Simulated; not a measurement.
# K$_{2}$Zn$_{3}$SiAs$_{4}$ (charge −1): single-point calculation

The run: single-point calculation of K$_{2}$Zn$_{3}$SiAs$_{4}$ (C222, 10 atoms in the cell, total charge −1). Method and program: DFT r2SCAN, scalar-relativistic, plane waves, PAW, no spin polarisation.

The structure derives from a Materials Project entry. Figures and captions count atoms from 1; the log counts them from 0 in places.

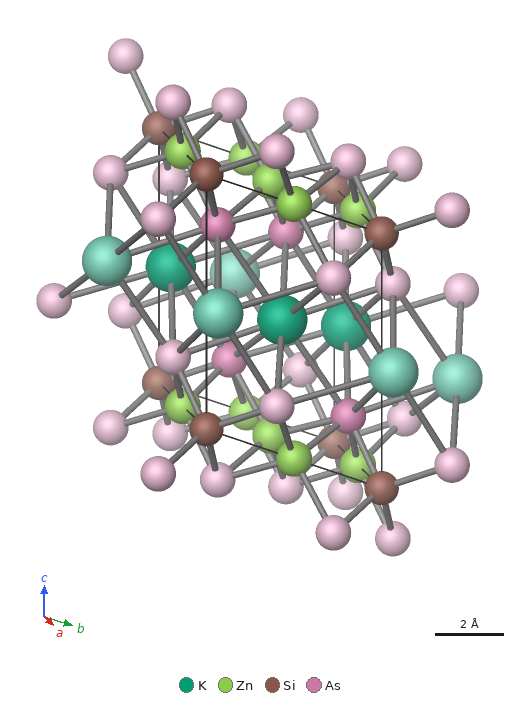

*The structure as given in the input (ball-and-stick view of the cell of the calculation, seen slightly off an axis; neighbours outside the cell are drawn fainter). An atom can appear more than once, as a periodic image.*

**Input file**
```yaml
crystal:
  lattice:
    - [0.0, 0.0, 5.776483]
    - [-5.782748, 0.0, 0.0]
    - [2.891374, -7.257489, 0.0]
  atoms:
    - { symbol: K, position: [0.248531, 0.0, 0.5] }
    - { symbol: K, position: [0.751469, 0.5, 0.5] }
    - { symbol: Zn, position: [0.5, 0.5, 0.0] }
    - { symbol: Zn, position: [0.0, 0.5, 0.0] }
    - { symbol: Zn, position: [0.5, 0.0, 0.0] }
    - { symbol: Si, position: [0.0, 0.0, 0.0] }
    - { symbol: As, position: [0.766896, 0.127173, 0.788704] }
    - { symbol: As, position: [0.233104, 0.661531, 0.788704] }
    - { symbol: As, position: [0.233104, 0.338469, 0.211296] }
    - { symbol: As, position: [0.766896, 0.872827, 0.211296] }
total_charge: -1.0
basis:
  ecutwfc: 500
  fft_grid_basis: typed
kpoints:
  mp_grid: { grid: [6, 6, 6] }
hamiltonian:
  xc: r2scan
  pseudopotentials: { kind: paw }
scf:
  occupations: { method: gaussian, width: 0.05 }
output:
  forces: true
  stress: true
  eigenvalues: true
  bader: true
  write_density: true
  volumetric_format: npy
```

Machine: 2 threads of Arm Neoverse N1, 98 GiB of memory available, shared host.

Command:
```bash
dft run input.yaml --threads 2 --pin off --max-ram 4096MiB --backend cpu --events-out ev --progress --plain --runs-dir out
```

**Log**
```
Engine: dft, aarch64-unknown-linux-gnu
Pseudopotentials: kind: paw
Pseudopotential: K, paw, valence charge 9, recommended cutoff 500 eV (meta_gga), K.paw
Pseudopotential: Zn, paw, valence charge 12, recommended cutoff 500 eV (meta_gga), Zn.paw
Pseudopotential: Si, paw, valence charge 4, recommended cutoff 500 eV (meta_gga), Si.paw
Pseudopotential: As, paw, valence charge 15, recommended cutoff 500 eV (meta_gga), As.paw
Functional definition: r2SCAN
  parameter k0 = 0.174
  parameter k1 = 0.065
  parameter a1 = 4.9479
  exchange = r2scan_x(k0 = k0, k1 = k1, a1 = a1)
  correlation = r2scan_c
Crystal: 10 atoms, lattice volume = 242.429 Å³
Basis set: ecut = 500 eV, 6201 PW (Γ), exchange–correlation on 180×180×240 points (64 copies of the dense FFT grid, shifted against one another)
Bands: 72, of which v1, the nominal top of the filled ones, is band 60 counted from 1 (59 counted from 0)
Symmetry: 4 space group operations
Space group: C222 (ITA 21), of the structure as read, at distance tolerance 6.2e-5 Å
k-points: 52 of 216 (time reversal used)
Non-local potential: K, projectors of the file, l = 0: 3, l = 1: 2, l = 2: 2
Non-local potential: Zn, projectors of the file, l = 0: 2, l = 1: 2, l = 2: 3, l = 3: 1
Non-local potential: Si, projectors of the file, l = 0: 2, l = 1: 2, l = 2: 2
Non-local potential: As, projectors of the file, l = 0: 2, l = 1: 2, l = 2: 3, l = 3: 1
PAW form: soft (Blöchl's): semilocal exchange-correlation on the pseudo side does not see the compensation charge
PAW frozen core: K, regenerated for the run's functional (the file was generated under x = pbe(κ = 0.804, μ = 0.2195149727645171), c = pbe(β = 0.06672455060314922))
PAW frozen core: Zn, regenerated for the run's functional (the file was generated under x = pbe(κ = 0.804, μ = 0.2195149727645171), c = pbe(β = 0.06672455060314922))
PAW frozen core: Si, regenerated for the run's functional (the file was generated under x = pbe(κ = 0.804, μ = 0.2195149727645171), c = pbe(β = 0.06672455060314922))
PAW frozen core: As, regenerated for the run's functional (the file was generated under x = pbe(κ = 0.804, μ = 0.2195149727645171), c = pbe(β = 0.06672455060314922))
PAW one-centre angular grid: K, 302 points (default); XC on 160 Gauss nodes
PAW one-centre angular grid: Zn, 590 points (default); XC on 261 of its mesh's 2673 points in the sphere
PAW one-centre angular grid: Si, 302 points (default); XC on 160 Gauss nodes
PAW one-centre angular grid: As, 590 points (default); XC on 160 Gauss nodes
Initial density: superposition of atomic densities (neutral atoms scaled as one to the charged cell's electrons: chi_scale 0, normalization atom), corrected by the library's trained network
Initial wavefunctions: pseudopotential atomic-orbital guess
Functional: x = r2scan, c = r2scan; τ floored in thin density (d = 2e-4 eV/Å³)
SCF iter   1: F=—  HF=-33156.101257 eV  |F-HF|=—  |Δ(HF+E_count)|=         —  Δρ=2.32e-2  dr2=1.83e0  dr2_τ=2.02e-2  ethr=1.77e-3  ⟨swp⟩=7.8  Hψ=16229  notcnv=0  defer=35
preconditioner: auto → LDOS  [metal: Δε(μ)=0.009 eV  Ē_g=10.870 eV  σ=0.050 eV  W_gap=0.10  n_scr=54 (ndim 8)  ℏωp=20.7 eV  f_vac=0.065  D(μ)=4.18/eV (n_scr^D=26)  β→1.0]
SCF iter   2: F=—  HF=-33155.841220 eV  |F-HF|=—  |Δ(HF+E_count)|=   2.60e-1  Δρ=2.15e-2  dr2=6.51e-1  dr2_τ=1.13e-2  ethr=1.54e-3  ⟨swp⟩=3.0  Hψ=7056  notcnv=0  defer=289
SCF iter   3: F=—  HF=-33155.695530 eV  |F-HF|=—  |Δ(HF+E_count)|=   1.46e-1  Δρ=8.25e-3  dr2=1.43e-1  dr2_τ=1.09e-3  ethr=5.47e-4  ⟨swp⟩=3.0  Hψ=6454  notcnv=0  defer=286
SCF iter   4: F=—  HF=-33155.625301 eV  |F-HF|=—  |Δ(HF+E_count)|=   7.02e-2  Δρ=1.20e-3  dr2=1.48e-2  dr2_τ=1.39e-4  ethr=1.21e-4  ⟨swp⟩=2.0  Hψ=5919  notcnv=0  defer=288
SCF iter   5: F=—  HF=-33155.625013 eV  |F-HF|=—  |Δ(HF+E_count)|=   2.89e-4  Δρ=1.36e-3  dr2=3.85e-3  dr2_τ=3.40e-5  ethr=1.24e-5  ⟨swp⟩=2.8  Hψ=6691  notcnv=0  defer=288
SCF iter   6: F=—  HF=-33155.623420 eV  |F-HF|=—  |Δ(HF+E_count)|=   1.59e-3  Δρ=5.04e-4  dr2=5.25e-4  dr2_τ=7.01e-6  ethr=3.24e-6  ⟨swp⟩=2.5  Hψ=5860  notcnv=0  defer=288
SCF iter   7: F=—  HF=-33155.623326 eV  |F-HF|=—  |Δ(HF+E_count)|=   9.38e-5  Δρ=1.56e-4  dr2=1.40e-4  dr2_τ=1.05e-6  ethr=4.41e-7  ⟨swp⟩=2.0  Hψ=4714  notcnv=0  defer=288
SCF iter   8: F=—  HF=-33155.623336 eV  |F-HF|=—  |Δ(HF+E_count)|=   9.95e-6  Δρ=5.06e-5  dr2=1.70e-5  dr2_τ=3.63e-7  ethr=1.18e-7  ⟨swp⟩=2.0  Hψ=4915  notcnv=0  defer=288
SCF iter   9: F=—  HF=-33155.623332 eV  |F-HF|=—  |Δ(HF+E_count)|=   3.74e-6  Δρ=2.71e-5  dr2=4.15e-6  dr2_τ=9.01e-9  ethr=1.43e-8  ⟨swp⟩=2.0  Hψ=6574  notcnv=0  defer=288
SCF iter  10: F=—  HF=-33155.623332 eV  |F-HF|=—  |Δ(HF+E_count)|=   3.22e-7  Δρ=1.36e-5  dr2=1.13e-6  dr2_τ=4.09e-9  ethr=3.48e-9  ⟨swp⟩=2.0  Hψ=4095  notcnv=0  defer=288
SCF iter  11: F=—  HF=-33155.623332 eV  |F-HF|=—  |Δ(HF+E_count)|=   2.34e-7  Δρ=5.86e-6  dr2=1.52e-7  dr2_τ=2.58e-9  ethr=9.52e-10  ⟨swp⟩=2.0  Hψ=5028  notcnv=0  defer=288
SCF iter  12: F=-33155.623331 eV  HF=-33155.623332 eV  |F-HF|=8.54e-8  |Δ(HF+E_count)|=  8.29e-10  Δρ=5.97e-6  dr2=5.92e-8  dr2_τ=7.65e-10  ethr=8.40e-11  ⟨swp⟩=12.2  Hψ=16642  notcnv=0
SCF 1 converged in 12 iterations: F = -33155.623331 eV  dr2 = 5.92e-8
  greatest PAW one-centre occupation: 0.999 electrons in one spin orbital (limit 2), on the As atom at site 6 (counted from 0), in its partial waves of l = 2
```

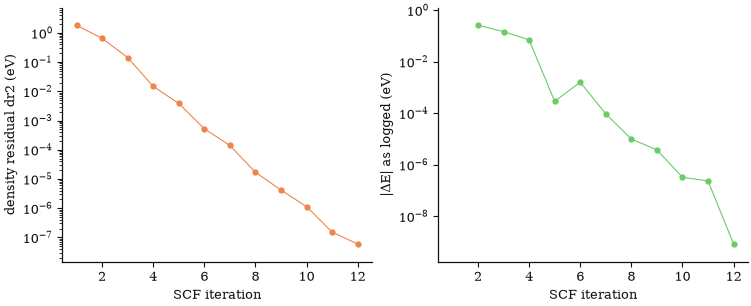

*Convergence of the self-consistent field: density residual dr2 and size of the energy change against the SCF iteration.*

The residual falls at every step.

```
SCF converged after 12 iterations
Free energy (F): -33155.623331 eV
Harris-Foulkes:  -33155.623332 eV  (|F-HF|=8.54e-8)
Internal energy: -33155.617552 eV  (E = F + TS)
E sigma→0 (E₀):  -33155.620442 eV
Entropy (-TS):   -0.005779 eV (-0.578 meV/atom)
Fermi energy:    8.459724 eV
--- Per-component energies (eV) ---
  E_band       = -1272.874162
  E_kinetic    = 1363.091416
  E_local      = -16215.184026  (includes V_loc(G=0)·N_el)
  E_nonlocal   = -779.430454
  E_hartree    = 7819.058344
  E_xc         = -998.009907
  E_vxc        = -935.317850  (∫ρ·V_xc dr)
  E_paw        = -15031.627479  (= ΣΔE_a)
  E_vpaw       = -396.125534  (= ΣTr[D̂ρ^β])
  E_aug_tail   = -0.000173  (compensation charges beyond the density's cutoff)
  E_vtau       = 51.984355  (kinetic-family band-sum trace: ∫τ·v_τ [+ j·A + Jᵃ·Aᵃ] dr)
  E_ewald      = -9306.668983
  E_core_change = -6.846290  (= ΣΔE_core)
  E_smearing   = -0.005779  (= −TS)
  E_closure    = 0.000000  (closes the sum)
  E_deformation_potential = -12.811047  (in the stress; not in F)
  Σ components = -33155.623331   (vs F -33155.623331, Δ=0.00e0)
--- Forces (eV/Å), atoms counted from 1 ---
  atom   1  K      0.00000000     0.00000000     0.06186707
  atom   2  K      0.00000000     0.00000000    -0.06186707
  atom   3  Zn     0.00000000     0.00000000     0.00000000
  atom   4  Zn     0.00000000     0.00000000     0.00000000
  atom   5  Zn     0.00000000     0.00000000     0.00000000
  atom   6  Si     0.00000000     0.00000000     0.00000000
  atom   7  As    -0.32044868    -0.36028683    -0.32921776
  atom   8  As     0.32044868    -0.36028683     0.32921776
  atom   9  As    -0.32044868     0.36028683     0.32921776
  atom  10  As     0.32044868     0.36028683    -0.32921776
  max |Σ_I F_I| component: 5.55e-17 eV/Å
--- Stress (GPa, compression-positive) ---
       -0.473876       0.000000       0.000000
        0.000000      -4.160348       0.000000
        0.000000       0.000000      -0.427345
  P = ⅓ Tr σ = -1.6872 GPa (-16.872 kbar)
--- Band table (eV; the first three rows and the last of 52) ---
  k-point 0: bands = ["-28.5258", "-28.5245", "-28.5239", "-28.5239", "-28.5093", "-28.5088", "-28.5078", "-28.5076", "-28.4983", "-28.4983", "-28.4982", "-28.4975", "-28.4725", "-28.4722", "-28.4722", "-28.4719", "-28.4679", "-28.4677", "-28.4667", "-28.4666", "-25.3820", "-25.3655", "-8.1774", "-8.1771", "-8.1203", "-8.0625", "-8.0528", "-8.0477", "-5.8858", "-3.9696", "-3.8044", "-3.7276", "-1.0223", "-0.5028", "-0.3989", "-0.3199", "-0.2880", "-0.2871", "-0.1320", "-0.0757", "-0.0152", "-0.0039", "0.0563", "0.0675", "0.0741", "0.0794", "0.0847", "0.9135", "2.0706", "2.2677", "3.2999", "3.5020", "3.7103", "4.4459", "4.8354", "5.0613", "6.5065", "6.8090", "6.8636", "7.4058", "8.8129", "8.9266", "9.1435", "9.2123", "10.0633", "10.2894", "10.2983", "11.6653", "11.8373", "11.9423", "12.3439", "12.9580"]
  k-point 1: bands = ["-28.5258", "-28.5245", "-28.5239", "-28.5239", "-28.5093", "-28.5088", "-28.5078", "-28.5076", "-28.4983", "-28.4983", "-28.4982", "-28.4975", "-28.4725", "-28.4722", "-28.4722", "-28.4719", "-28.4679", "-28.4677", "-28.4667", "-28.4666", "-25.3820", "-25.3655", "-8.1773", "-8.1771", "-8.1241", "-8.0625", "-8.0528", "-8.0477", "-5.8616", "-4.0114", "-3.8045", "-3.7274", "-1.0108", "-0.5028", "-0.3942", "-0.3263", "-0.2884", "-0.2870", "-0.1320", "-0.0757", "-0.0139", "-0.0052", "0.0563", "0.0674", "0.0732", "0.0795", "0.0845", "0.9315", "2.0707", "2.3709", "3.3073", "3.4933", "3.7032", "4.4458", "4.8371", "5.0571", "6.0687", "6.8235", "6.8568", "7.4749", "8.8316", "9.1566", "9.2590", "9.3031", "9.9750", "10.0497", "10.4215", "11.7967", "11.8963", "11.9070", "12.4639", "13.2048"]
  k-point 2: bands = ["-28.5258", "-28.5245", "-28.5239", "-28.5239", "-28.5092", "-28.5089", "-28.5078", "-28.5076", "-28.4983", "-28.4983", "-28.4982", "-28.4975", "-28.4725", "-28.4722", "-28.4722", "-28.4719", "-28.4678", "-28.4677", "-28.4667", "-28.4666", "-25.3820", "-25.3655", "-8.1775", "-8.1769", "-8.1316", "-8.0624", "-8.0529", "-8.0478", "-5.8108", "-4.0960", "-3.8049", "-3.7268", "-0.9893", "-0.5028", "-0.3814", "-0.3421", "-0.2890", "-0.2870", "-0.1320", "-0.0757", "-0.0135", "-0.0058", "0.0562", "0.0674", "0.0717", "0.0791", "0.0850", "0.9634", "2.0707", "2.6363", "3.3093", "3.4575", "3.7036", "4.4459", "4.8382", "5.0590", "5.3945", "6.8252", "6.8616", "7.4976", "8.6817", "9.2046", "9.3109", "9.9437", "9.9775", "10.0492", "10.7188", "11.7685", "11.8138", "11.8800", "12.4234", "13.1003"]
  k-point 51: bands = ["-28.5254", "-28.5245", "-28.5240", "-28.5240", "-28.5092", "-28.5089", "-28.5078", "-28.5077", "-28.4983", "-28.4982", "-28.4981", "-28.4976", "-28.4723", "-28.4723", "-28.4721", "-28.4719", "-28.4676", "-28.4676", "-28.4669", "-28.4667", "-25.3736", "-25.3736", "-8.2208", "-8.2196", "-8.0810", "-8.0800", "-8.0373", "-8.0373", "-5.1426", "-4.2239", "-4.2214", "-4.1036", "-0.5337", "-0.2873", "-0.2869", "-0.2613", "-0.1745", "-0.1741", "-0.1641", "-0.1263", "-0.1141", "-0.0905", "-0.0858", "-0.0854", "-0.0251", "-0.0249", "-0.0046", "0.8204", "1.4973", "1.7822", "1.8036", "4.7055", "4.8729", "5.2540", "5.3437", "5.9499", "6.0392", "6.0674", "6.8121", "8.1272", "8.8185", "9.3803", "9.6339", "10.1291", "10.3385", "10.9205", "11.2718", "11.8633", "12.0339", "12.2384", "12.3215", "12.5858"]
--- Bader charges: 10 sites ---
  site symbol  charge [e]  shift [e]
     0      K      0.7744     0.0000
     1      K      0.7744     0.0000
     2     Zn      0.4016     0.0031
     3     Zn      0.4492     0.0030
     4     Zn      0.4504     0.0030
     5     Si      0.6225     0.0003
     6     As     -1.1181     0.0022
     7     As     -1.1181     0.0022
     8     As     -1.1181     0.0022
     9     As     -1.1181     0.0022
  estimated error of the sums over rays = 3.9e-4 e
```

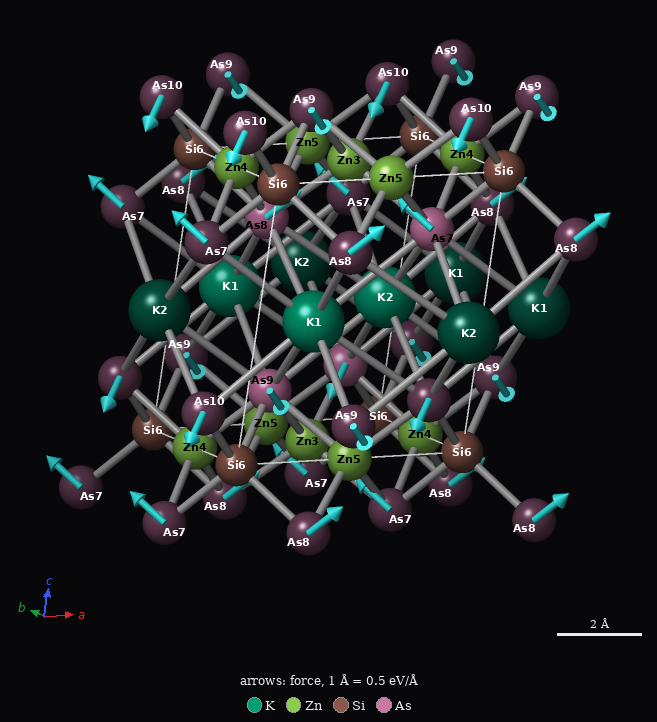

*Forces on the atoms as teal arrows (ball-and-stick view of the cell of the calculation, seen slightly off an axis; neighbours outside the cell are drawn fainter; atoms are numbered from 1 in the order of the input).*

The largest act on all 4 As atoms (0.58 eV/Å). The geometry is not a stationary point of this energy.

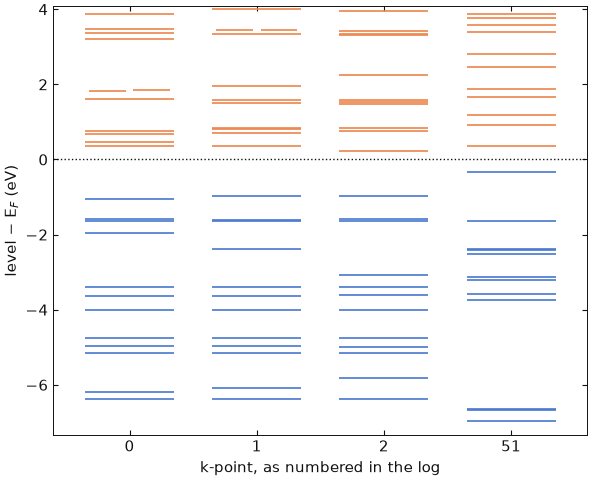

*Kohn–Sham levels near the Fermi level (dotted) at the few k-points that the log prints; levels within 0.02 eV of each other stand side by side.*

The system is metallic on the full mesh.

**Key numbers**

```tsv
quantity	value
outcome	converged
space group (tolerance 0.01 Å)	C222 (21)
electrons treated	119
free energy	−33155.6233 eV
Fermi energy	8.460 eV
gap on the k-point mesh	none (metallic)
pressure	−1.69 GPa
largest force (length of the vector)	0.584 eV/Å
wall time	4.5 min (CPU time 8.9 min)
peak memory	1.4 GiB
```

**Remarks**

The cell is charged and computed with a neutralising background, so its energy and pressure depend on the cell and aren't those of a real crystal.
